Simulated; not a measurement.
# Ge₂ (triplet): PBE0, B3LYP over a scan of the distance Ge1–Ge2, cc-pVDZ

Aim: run Ge₂ (triplet) with these functionals over a scan of the distance Ge1–Ge2, and hold them against the top wave-function level at the same points.

Computed with an electronic-structure code, Gaussian basis. Level: cc-pVDZ, all electrons in the functionals.

To be run: PBE0, B3LYP, at 1.887 Å; 2.197 Å; 2.383 Å; 2.567 Å; 2.851 Å; 3.303 Å; 3.837 Å; 4.320 Å; 5.222 Å; 6.366 Å; 8.115 Å.

13 further runs of the same task are left out: 2 for a known fault of the program, 11 that didn't finish.

### Step 1. What is computed

The geometry derives from a PBE0/def2-TZVP stationary point (not a proven minimum). One bond is set to the value named and the two fragments are kept rigid. No spin-orbit coupling is included. The filled d shell of Ge may be among the frozen orbitals whatever the setting's name suggests; the logs give the count.

2 atoms, charge 0, spin multiplicity 3.

Atoms are counted from 1 here; the program's logs count them from 0.

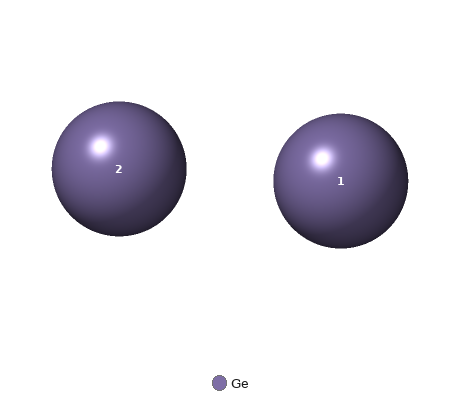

The structure; germanium purple; atoms are numbered from 1 in the order of the file.

Coordinates:

```xyz
2
Ge2
Ge    0.0000    0.0000    0.0000
Ge    0.0000    0.0000    2.3831
```

No dispersion term is added. B3LYP takes the VWN-RPA correlation.

The geometry shown and the zero of energy belong to the point 2.383 Å. The yardstick, FCI, and other wave-function levels (R restricted, U unrestricted, valence and pair active spaces) come from earlier runs.

### Step 2. PBE0, 1.887 Å

The input, in.yaml:

```yaml
crystal:
  periodic: [false, false, false]
  atoms:
    - {symbol: Ge, position_ang: [0.000000, 0.000000, 0.000000]}
    - {symbol: Ge, position_ang: [0.000000, 0.000000, 1.887000]}
basis:
  gaussian: {orbitals: cc-pVDZ}
magnetization: {spin_polarized: true, initial_magnetization: 2}
hamiltonian: {xc: {name: PBE0}}
output: {orbitals: {seedname: orbitals}}
```

The run is started by

```sh
$ dft run in.yaml --threads 1 --pin off --events-out ev --progress --plain --max-ram 3968MiB --backend cpu
```

What it wrote:

```text
Functional definition: PBE0
  name "PBE0"
  cite "Adamo & Barone, J. Chem. Phys. 110, 6158 (1999) doi:10.1063/1.478522"
  cite "Perdew, Burke & Ernzerhof, Phys. Rev. Lett. 77, 3865 (1996) doi:10.1103/PhysRevLett.77.3865"
  parent pbe
  parameter a = 0.25
  parameter kappa = 0.804
  parameter beta = 0.06672455060314922
  exchange = (1 - a)*pbe_x(kappa = kappa, mu = beta*pi^2/3) + a*exact_x
  correlation = pbe_c(beta = beta)
663 factors; integrals over basis functions are off by at most 1.1e-3 eV
mean field evaluation 1: about -113016.4269 eV, gradient 5.2e0 eV
mean field evaluation 2: about -113016.5836 eV, gradient 3.4e0 eV
mean field evaluation 4: about -113016.6735 eV, gradient 8.2e-2 eV
mean field evaluation 8: about -113016.6776 eV, gradient 2.1e-3 eV
mean field evaluation 16: about -113016.6776 eV, gradient 1.5e-5 eV
mean field -113016.67763218 eV, -4153.2862975271 hartree, gradient 1.5e-5 eV, S^2 2.003719; 1 other end points of the search recorded, 0 dependent functions left out
reference -113016.67765009 eV, -4153.2862981855 hartree; 33, 31 occupied and 21, 23 virtual orbitals, 663 factors
Total energy: -113016.67765009 eV, -4153.2862981855 hartree
```

Wall time 1.9 s (1 thread of AMD EPYC 7R13, shared host).

From the report: ⟨S²⟩ of the determinant 2.004 (pure triplet: 2.00).

### Step 3. PBE0, 2.197 Å

The input, in.yaml:

```yaml
crystal:
  periodic: [false, false, false]
  atoms:
    - {symbol: Ge, position_ang: [0.000000, 0.000000, 0.000000]}
    - {symbol: Ge, position_ang: [0.000000, 0.000000, 2.197000]}
basis:
  gaussian: {orbitals: cc-pVDZ}
magnetization: {spin_polarized: true, initial_magnetization: 2}
hamiltonian: {xc: {name: PBE0}}
output: {forces: true, orbitals: {seedname: orbitals}}
```

Same command.

What it wrote, shortened:

```text
Functional definition: PBE0
  name "PBE0"
  cite "Adamo & Barone, J. Chem. Phys. 110, 6158 (1999) doi:10.1063/1.478522"
  cite "Perdew, Burke & Ernzerhof, Phys. Rev. Lett. 77, 3865 (1996) doi:10.1103/PhysRevLett.77.3865"
  parent pbe
[...]
658 factors; integrals over basis functions are off by at most 8.5e-4 eV
[...]
mean field -113018.47412003 eV, -4153.3523172379 hartree, gradient 5.7e-8 eV, S^2 2.007788; 9 other end points of the search recorded, 0 dependent functions left out
[...]
reference -113018.47413901 eV, -4153.3523179356 hartree; 33, 31 occupied and 21, 23 virtual orbitals, 658 factors
Total energy: -113018.47413901 eV, -4153.3523179356 hartree
Atom 0 at     0.000000     0.000000     0.000000 Å, force     0.000000     0.000000    -1.873685 eV/Å
Atom 1 at     0.000000     0.000000     2.197000 Å, force     0.000000     0.000000     1.873685 eV/Å
Dipole moment:    -0.000000     0.153710    -0.000000 e Å
```

Wall time 9.5 s (1 thread of AMD EPYC 7R13, shared host).

From the report: ⟨S²⟩ of the determinant 2.008 (pure triplet: 2.00).

### Step 4. PBE0, 2.383 Å

The input, in.yaml:

```yaml
crystal:
  periodic: [false, false, false]
  atoms:
    - {symbol: Ge, position_ang: [0.000000, 0.000000, 0.000000]}
    - {symbol: Ge, position_ang: [0.000000, 0.000000, 2.383102]}
basis:
  gaussian: {orbitals: cc-pVDZ}
magnetization: {spin_polarized: true, initial_magnetization: 2}
hamiltonian: {xc: {name: PBE0}}
output: {orbitals: {seedname: orbitals}}
```

The command is unchanged.

What it wrote:

```text
Functional definition: PBE0
  name "PBE0"
  cite "Adamo & Barone, J. Chem. Phys. 110, 6158 (1999) doi:10.1063/1.478522"
  cite "Perdew, Burke & Ernzerhof, Phys. Rev. Lett. 77, 3865 (1996) doi:10.1103/PhysRevLett.77.3865"
  parent pbe
  parameter a = 0.25
  parameter kappa = 0.804
  parameter beta = 0.06672455060314922
  exchange = (1 - a)*pbe_x(kappa = kappa, mu = beta*pi^2/3) + a*exact_x
  correlation = pbe_c(beta = beta)
658 factors; integrals over basis functions are off by at most 6.6e-4 eV
mean field evaluation 1: about -113018.6289 eV, gradient 3.0e0 eV
mean field evaluation 2: about -113018.7126 eV, gradient 1.1e0 eV
mean field evaluation 4: about -113018.7229 eV, gradient 4.0e-2 eV
mean field evaluation 8: about -113018.7207 eV, gradient 1.1e-3 eV
mean field evaluation 16: about -113018.7207 eV, gradient 1.2e-5 eV
mean field -113018.72065468 eV, -4153.3613772193 hartree, gradient 2.4e-6 eV, S^2 2.003725; 2 other end points of the search recorded, 0 dependent functions left out
reference -113018.72067531 eV, -4153.3613779771 hartree; 33, 31 occupied and 21, 23 virtual orbitals, 658 factors
Total energy: -113018.72067531 eV, -4153.3613779771 hartree
```

It took 2.4 s on 1 thread of AMD EPYC 7R13, shared host.

From the report: ⟨S²⟩ of the determinant 2.004 (pure triplet: 2.00).

### Step 5. PBE0, 2.567 Å

The input, in.yaml:

```yaml
crystal:
  periodic: [false, false, false]
  atoms:
    - {symbol: Ge, position_ang: [0.000000, 0.000000, 0.000000]}
    - {symbol: Ge, position_ang: [0.000000, 0.000000, 2.567000]}
basis:
  gaussian: {orbitals: cc-pVDZ}
magnetization: {spin_polarized: true, initial_magnetization: 2}
hamiltonian: {xc: {name: PBE0}}
output: {forces: true, orbitals: {seedname: orbitals}}
```

The command is unchanged.

What it wrote, shortened:

```text
Functional definition: PBE0
  name "PBE0"
  cite "Adamo & Barone, J. Chem. Phys. 110, 6158 (1999) doi:10.1063/1.478522"
  cite "Perdew, Burke & Ernzerhof, Phys. Rev. Lett. 77, 3865 (1996) doi:10.1103/PhysRevLett.77.3865"
  parent pbe
[...]
658 factors; integrals over basis functions are off by at most 9.4e-4 eV
[...]
mean field -113018.56968738 eV, -4153.3558292732 hartree, gradient 1.8e-5 eV, S^2 2.003524; 3 other end points of the search recorded, 0 dependent functions left out
[...]
reference -113018.56970871 eV, -4153.3558300570 hartree; 33, 31 occupied and 21, 23 virtual orbitals, 658 factors
Total energy: -113018.56970871 eV, -4153.3558300570 hartree
Atom 0 at     0.000000     0.000000     0.000000 Å, force     0.000000    -0.000000     1.524330 eV/Å
Atom 1 at     0.000000     0.000000     2.567000 Å, force     0.000000    -0.000000    -1.524330 eV/Å
Dipole moment:    -0.000000     0.000000    -0.000000 e Å
```

Run time: 2.6 s. Hardware: 1 thread of AMD EPYC 7R13, shared host.

From the report: ⟨S²⟩ of the determinant 2.004 (pure triplet: 2.00).

From 2.383 Å: +14.6 kJ/mol.

### Step 6. PBE0, 2.851 Å

The input, in.yaml:

```yaml
crystal:
  periodic: [false, false, false]
  atoms:
    - {symbol: Ge, position_ang: [0.000000, 0.000000, 0.000000]}
    - {symbol: Ge, position_ang: [0.000000, 0.000000, 2.851000]}
basis:
  gaussian: {orbitals: cc-pVDZ}
magnetization: {spin_polarized: true, initial_magnetization: 2}
hamiltonian: {xc: {name: PBE0}}
output: {orbitals: {seedname: orbitals}}
```

Launched as before.

What it wrote:

```text
Functional definition: PBE0
  name "PBE0"
  cite "Adamo & Barone, J. Chem. Phys. 110, 6158 (1999) doi:10.1063/1.478522"
  cite "Perdew, Burke & Ernzerhof, Phys. Rev. Lett. 77, 3865 (1996) doi:10.1103/PhysRevLett.77.3865"
  parent pbe
  parameter a = 0.25
  parameter kappa = 0.804
  parameter beta = 0.06672455060314922
  exchange = (1 - a)*pbe_x(kappa = kappa, mu = beta*pi^2/3) + a*exact_x
  correlation = pbe_c(beta = beta)
658 factors; integrals over basis functions are off by at most 1.1e-3 eV
mean field evaluation 1: about -113017.9000 eV, gradient 2.6e0 eV
mean field evaluation 2: about -113017.9620 eV, gradient 8.9e-1 eV
mean field evaluation 4: about -113017.9716 eV, gradient 4.3e-2 eV
mean field evaluation 8: about -113017.9701 eV, gradient 1.8e-3 eV
mean field evaluation 16: about -113017.9701 eV, gradient 1.4e-5 eV
mean field -113017.97012929 eV, -4153.3337959198 hartree, gradient 2.5e-6 eV, S^2 2.003108; 6 other end points of the search recorded, 0 dependent functions left out
reference -113017.97015169 eV, -4153.3337967432 hartree; 33, 31 occupied and 21, 23 virtual orbitals, 658 factors
Total energy: -113017.97015169 eV, -4153.3337967432 hartree
```

It took 2.9 s on 1 thread of AMD EPYC 7R13, shared host.

From the report: ⟨S²⟩ of the determinant 2.003 (pure triplet: 2.00).

From 2.383 Å: +72.4 kJ/mol.

### Step 7. PBE0, 3.303 Å

The input, in.yaml:

```yaml
crystal:
  periodic: [false, false, false]
  atoms:
    - {symbol: Ge, position_ang: [0.000000, 0.000000, 0.000000]}
    - {symbol: Ge, position_ang: [0.000000, 0.000000, 3.303000]}
basis:
  gaussian: {orbitals: cc-pVDZ}
magnetization: {spin_polarized: true, initial_magnetization: 2}
hamiltonian: {xc: {name: PBE0}}
output: {forces: true, orbitals: {seedname: orbitals}}
```

Launched as before.

What it wrote, shortened:

```text
Functional definition: PBE0
  name "PBE0"
  cite "Adamo & Barone, J. Chem. Phys. 110, 6158 (1999) doi:10.1063/1.478522"
  cite "Perdew, Burke & Ernzerhof, Phys. Rev. Lett. 77, 3865 (1996) doi:10.1103/PhysRevLett.77.3865"
  parent pbe
[...]
658 factors; integrals over basis functions are off by at most 6.8e-4 eV
[...]
mean field -113016.83992324 eV, -4153.2922616136 hartree, gradient 6.3e-6 eV, S^2 2.003946; 9 other end points of the search recorded, 0 dependent functions left out
[...]
reference -113016.83994632 eV, -4153.2922624618 hartree; 33, 31 occupied and 21, 23 virtual orbitals, 658 factors
Total energy: -113016.83994632 eV, -4153.2922624618 hartree
Atom 0 at     0.000000     0.000000     0.000000 Å, force     0.000000    -0.000000     2.159641 eV/Å
Atom 1 at     0.000000     0.000000     3.303000 Å, force     0.000000    -0.000000    -2.159641 eV/Å
Dipole moment:     0.000000     0.000000    -0.000001 e Å
```

Wall time 9.5 s (1 thread of AMD EPYC 7R13, shared host).

From the report: ⟨S²⟩ of the determinant 2.004 (pure triplet: 2.00).

From 2.383 Å: +181.5 kJ/mol.

### Step 8. PBE0, 3.837 Å

in.yaml, as its differences from that of step 7:

```diff
@@ -4,3 +4,3 @@
     - {symbol: Ge, position_ang: [0.000000, 0.000000, 0.000000]}
-    - {symbol: Ge, position_ang: [0.000000, 0.000000, 3.303000]}
+    - {symbol: Ge, position_ang: [0.000000, 0.000000, 3.837000]}
 basis:
```

The command is unchanged.

What it wrote, shortened:

```text
Functional definition: PBE0
  name "PBE0"
  cite "Adamo & Barone, J. Chem. Phys. 110, 6158 (1999) doi:10.1063/1.478522"
  cite "Perdew, Burke & Ernzerhof, Phys. Rev. Lett. 77, 3865 (1996) doi:10.1103/PhysRevLett.77.3865"
  parent pbe
[...]
658 factors; integrals over basis functions are off by at most 4.6e-4 eV
[...]
mean field -113015.99793748 eV, -4153.2613192077 hartree, gradient 1.0e-7 eV, S^2 2.969254; 37 other end points of the search recorded, 0 dependent functions left out
[...]
reference -113015.99796129 eV, -4153.2613200827 hartree; 33, 31 occupied and 21, 23 virtual orbitals, 658 factors
Total energy: -113015.99796129 eV, -4153.2613200827 hartree
Atom 0 at     0.000000     0.000000     0.000000 Å, force     0.000000     0.000000     0.904744 eV/Å
Atom 1 at     0.000000     0.000000     3.837000 Å, force     0.000000     0.000000    -0.904744 eV/Å
Dipole moment:     0.000000    -0.000000    -0.319382 e Å
```

Wall time 71 s (1 thread of AMD EPYC 7R13, shared host).

From the report: ⟨S²⟩ of the determinant 2.969 (pure triplet: 2.00). The determinant is far from a pure spin state, so its energy mixes those of several spin states (harmless only where they are near-degenerate, as at dissociation).

From 2.383 Å: +262.7 kJ/mol.

### Step 9. PBE0, 4.320 Å

The input, in.yaml:

```yaml
crystal:
  periodic: [false, false, false]
  atoms:
    - {symbol: Ge, position_ang: [0.000000, 0.000000, 0.000000]}
    - {symbol: Ge, position_ang: [0.000000, 0.000000, 4.320000]}
basis:
  gaussian: {orbitals: cc-pVDZ}
magnetization: {spin_polarized: true, initial_magnetization: 2}
hamiltonian: {xc: {name: PBE0}}
output: {orbitals: {seedname: orbitals}}
```

The command is unchanged.

What it wrote, shortened:

```text
Functional definition: PBE0
  name "PBE0"
  cite "Adamo & Barone, J. Chem. Phys. 110, 6158 (1999) doi:10.1063/1.478522"
  cite "Perdew, Burke & Ernzerhof, Phys. Rev. Lett. 77, 3865 (1996) doi:10.1103/PhysRevLett.77.3865"
  parent pbe
[...]
658 factors; integrals over basis functions are off by at most 1.5e-4 eV
[...]
mean field -113015.71442812 eV, -4153.2509004310 hartree, gradient 2.6e-6 eV, S^2 2.998426; 40 other end points of the search recorded, 0 dependent functions left out
reference -113015.71445274 eV, -4153.2509013355 hartree; 33, 31 occupied and 21, 23 virtual orbitals, 658 factors
Total energy: -113015.71445274 eV, -4153.2509013355 hartree
```

Run time: 81 s. Hardware: 1 thread of AMD EPYC 7R13, shared host; peak memory 0.27 GiB.

From the report: ⟨S²⟩ of the determinant 2.998 (pure triplet: 2.00). The determinant is far from a pure spin state, so its energy mixes those of several spin states (harmless only where they are near-degenerate, as at dissociation).

From 2.383 Å: +290.1 kJ/mol.

### Step 10. PBE0, 5.222 Å

The input, in.yaml:

```yaml
crystal:
  periodic: [false, false, false]
  atoms:
    - {symbol: Ge, position_ang: [0.000000, 0.000000, 0.000000]}
    - {symbol: Ge, position_ang: [0.000000, 0.000000, 5.222000]}
basis:
  gaussian: {orbitals: cc-pVDZ}
magnetization: {spin_polarized: true, initial_magnetization: 2}
hamiltonian: {xc: {name: PBE0}}
output: {forces: true, orbitals: {seedname: orbitals}}
```

Launched as before.

What it wrote, shortened:

```text
Functional definition: PBE0
  name "PBE0"
  cite "Adamo & Barone, J. Chem. Phys. 110, 6158 (1999) doi:10.1063/1.478522"
  cite "Perdew, Burke & Ernzerhof, Phys. Rev. Lett. 77, 3865 (1996) doi:10.1103/PhysRevLett.77.3865"
  parent pbe
[...]
658 factors; integrals over basis functions are off by at most 2.4e-4 eV
[...]
mean field -113015.55236335 eV, -4153.2449446604 hartree, gradient 1.7e-10 eV, S^2 3.009845; 23 other end points of the search recorded, 0 dependent functions left out
[...]
reference -113015.55238995 eV, -4153.2449456379 hartree; 33, 31 occupied and 21, 23 virtual orbitals, 658 factors
Total energy: -113015.55238995 eV, -4153.2449456379 hartree
Atom 0 at     0.000000     0.000000     0.000000 Å, force     0.000000     0.000000     0.073931 eV/Å
Atom 1 at     0.000000     0.000000     5.222000 Å, force    -0.000000    -0.000000    -0.073931 eV/Å
Dipole moment:     0.000000     0.000000     0.139085 e Å
```

Wall time 80 s (1 thread of AMD EPYC 7R13, shared host); peak memory 0.27 GiB.

From the report: ⟨S²⟩ of the determinant 3.010 (pure triplet: 2.00). The determinant is far from a pure spin state, so its energy mixes those of several spin states (harmless only where they are near-degenerate, as at dissociation).

From 2.383 Å: +305.7 kJ/mol.

### Step 11. PBE0, 6.366 Å

in.yaml, as its differences from that of step 10:

```diff
@@ -4,3 +4,3 @@
     - {symbol: Ge, position_ang: [0.000000, 0.000000, 0.000000]}
-    - {symbol: Ge, position_ang: [0.000000, 0.000000, 5.222000]}
+    - {symbol: Ge, position_ang: [0.000000, 0.000000, 6.366000]}
 basis:
```

The command is unchanged.

What it wrote, shortened:

```text
Functional definition: PBE0
  name "PBE0"
  cite "Adamo & Barone, J. Chem. Phys. 110, 6158 (1999) doi:10.1063/1.478522"
  cite "Perdew, Burke & Ernzerhof, Phys. Rev. Lett. 77, 3865 (1996) doi:10.1103/PhysRevLett.77.3865"
  parent pbe
[...]
658 factors; integrals over basis functions are off by at most 1.4e-4 eV
[...]
mean field -113015.51496836 eV, -4153.2435704198 hartree, gradient 9.0e-7 eV, S^2 3.010855; 23 other end points of the search recorded, 0 dependent functions left out
[...]
reference -113015.51499755 eV, -4153.2435714924 hartree; 33, 31 occupied and 21, 23 virtual orbitals, 658 factors
Total energy: -113015.51499755 eV, -4153.2435714924 hartree
Atom 0 at     0.000000     0.000000     0.000000 Å, force     0.000000     0.000000     0.011537 eV/Å
Atom 1 at     0.000000     0.000000     6.366000 Å, force    -0.000000    -0.000000    -0.011537 eV/Å
Dipole moment:     0.000000     0.000000    -0.022655 e Å
```

It took 1.9 min on 1 thread of AMD EPYC 7R13, shared host; peak memory 0.27 GiB.

From the report: ⟨S²⟩ of the determinant 3.011 (pure triplet: 2.00). The determinant is far from a pure spin state, so its energy mixes those of several spin states (harmless only where they are near-degenerate, as at dissociation).

From 2.383 Å: +309.3 kJ/mol.

### Step 12. PBE0, 8.115 Å

in.yaml, as its differences from that of step 11:

```diff
@@ -4,3 +4,3 @@
     - {symbol: Ge, position_ang: [0.000000, 0.000000, 0.000000]}
-    - {symbol: Ge, position_ang: [0.000000, 0.000000, 6.366000]}
+    - {symbol: Ge, position_ang: [0.000000, 0.000000, 8.115000]}
 basis:
```

Same command.

What it wrote, shortened:

```text
Functional definition: PBE0
  name "PBE0"
  cite "Adamo & Barone, J. Chem. Phys. 110, 6158 (1999) doi:10.1063/1.478522"
  cite "Perdew, Burke & Ernzerhof, Phys. Rev. Lett. 77, 3865 (1996) doi:10.1103/PhysRevLett.77.3865"
  parent pbe
[...]
658 factors; integrals over basis functions are off by at most 1.6e-5 eV
[...]
mean field -113015.50840791 eV, -4153.2433293277 hartree, gradient 3.4e-9 eV, S^2 3.010904; 25 other end points of the search recorded, 0 dependent functions left out
[...]
reference -113015.50844042 eV, -4153.2433305226 hartree; 33, 31 occupied and 21, 23 virtual orbitals, 658 factors
Total energy: -113015.50844042 eV, -4153.2433305226 hartree
Atom 0 at     0.000000     0.000000     0.000000 Å, force    -0.000000    -0.000000     0.000873 eV/Å
Atom 1 at     0.000000     0.000000     8.115000 Å, force     0.000000     0.000000    -0.000873 eV/Å
Dipole moment:    -0.000000     0.000007     0.003293 e Å
```

Run time: 1.8 min. Hardware: 1 thread of AMD EPYC 7R13, shared host; peak memory 0.26 GiB.

From the report: ⟨S²⟩ of the determinant 3.011 (pure triplet: 2.00). The determinant is far from a pure spin state, so its energy mixes those of several spin states (harmless only where they are near-degenerate, as at dissociation).

From 2.383 Å: +309.9 kJ/mol.

### Step 13. B3LYP, 1.887 Å

The input, in.yaml:

```yaml
crystal:
  periodic: [false, false, false]
  atoms:
    - {symbol: Ge, position_ang: [0.000000, 0.000000, 0.000000]}
    - {symbol: Ge, position_ang: [0.000000, 0.000000, 1.887000]}
basis:
  gaussian: {orbitals: cc-pVDZ}
magnetization: {spin_polarized: true, initial_magnetization: 2}
hamiltonian: {xc: {name: B3LYP}}
```

Launched as before.

What it wrote, shortened:

```text
Functional definition: B3LYP
  name "B3LYP"
  cite "Stephens, Devlin, Chabalowski & Frisch, J. Phys. Chem. 98, 11623 (1994) doi:10.1021/j100096a001"
  cite "Becke, Phys. Rev. A 38, 3098 (1988) doi:10.1103/PhysRevA.38.3098"
  cite "Lee, Yang & Parr, Phys. Rev. B 37, 785 (1988) doi:10.1103/PhysRevB.37.785"
  cite "Vosko, Wilk & Nusair, Can. J. Phys. 58, 1200 (1980) doi:10.1139/p80-159"
[...]
663 factors; integrals over basis functions are off by at most 1.1e-3 eV
[...]
mean field -113033.38210535 eV, -4153.9001755933 hartree, gradient 1.2e-5 eV, S^2 2.002411; 2 other end points of the search recorded, 0 dependent functions left out
reference -113033.38227089 eV, -4153.9001816769 hartree; 33, 31 occupied and 21, 23 virtual orbitals, 663 factors
Total energy: -113033.38227089 eV, -4153.9001816769 hartree
```

Wall time 2.5 s (1 thread of AMD EPYC 7R13, shared host).

From the report: ⟨S²⟩ of the determinant 2.002 (pure triplet: 2.00).

### Step 14. B3LYP, 2.197 Å

in.yaml, as its differences from that of step 13:

```diff
@@ -4,3 +4,3 @@
     - {symbol: Ge, position_ang: [0.000000, 0.000000, 0.000000]}
-    - {symbol: Ge, position_ang: [0.000000, 0.000000, 1.887000]}
+    - {symbol: Ge, position_ang: [0.000000, 0.000000, 2.197000]}
 basis:
```

Same command.

What it wrote, shortened:

```text
Functional definition: B3LYP
  name "B3LYP"
  cite "Stephens, Devlin, Chabalowski & Frisch, J. Phys. Chem. 98, 11623 (1994) doi:10.1021/j100096a001"
  cite "Becke, Phys. Rev. A 38, 3098 (1988) doi:10.1103/PhysRevA.38.3098"
  cite "Lee, Yang & Parr, Phys. Rev. B 37, 785 (1988) doi:10.1103/PhysRevB.37.785"
  cite "Vosko, Wilk & Nusair, Can. J. Phys. 58, 1200 (1980) doi:10.1139/p80-159"
[...]
658 factors; integrals over basis functions are off by at most 8.5e-4 eV
[...]
mean field -113035.26749847 eV, -4153.9694625127 hartree, gradient 1.9e-6 eV, S^2 2.003726; 9 other end points of the search recorded, 0 dependent functions left out
reference -113035.26767040 eV, -4153.9694688311 hartree; 33, 31 occupied and 21, 23 virtual orbitals, 658 factors
Total energy: -113035.26767040 eV, -4153.9694688311 hartree
```

Run time: 9 s. Hardware: 1 thread of AMD EPYC 7R13, shared host.

From the report: ⟨S²⟩ of the determinant 2.004 (pure triplet: 2.00).

(Part 1 of 2 ends here.)
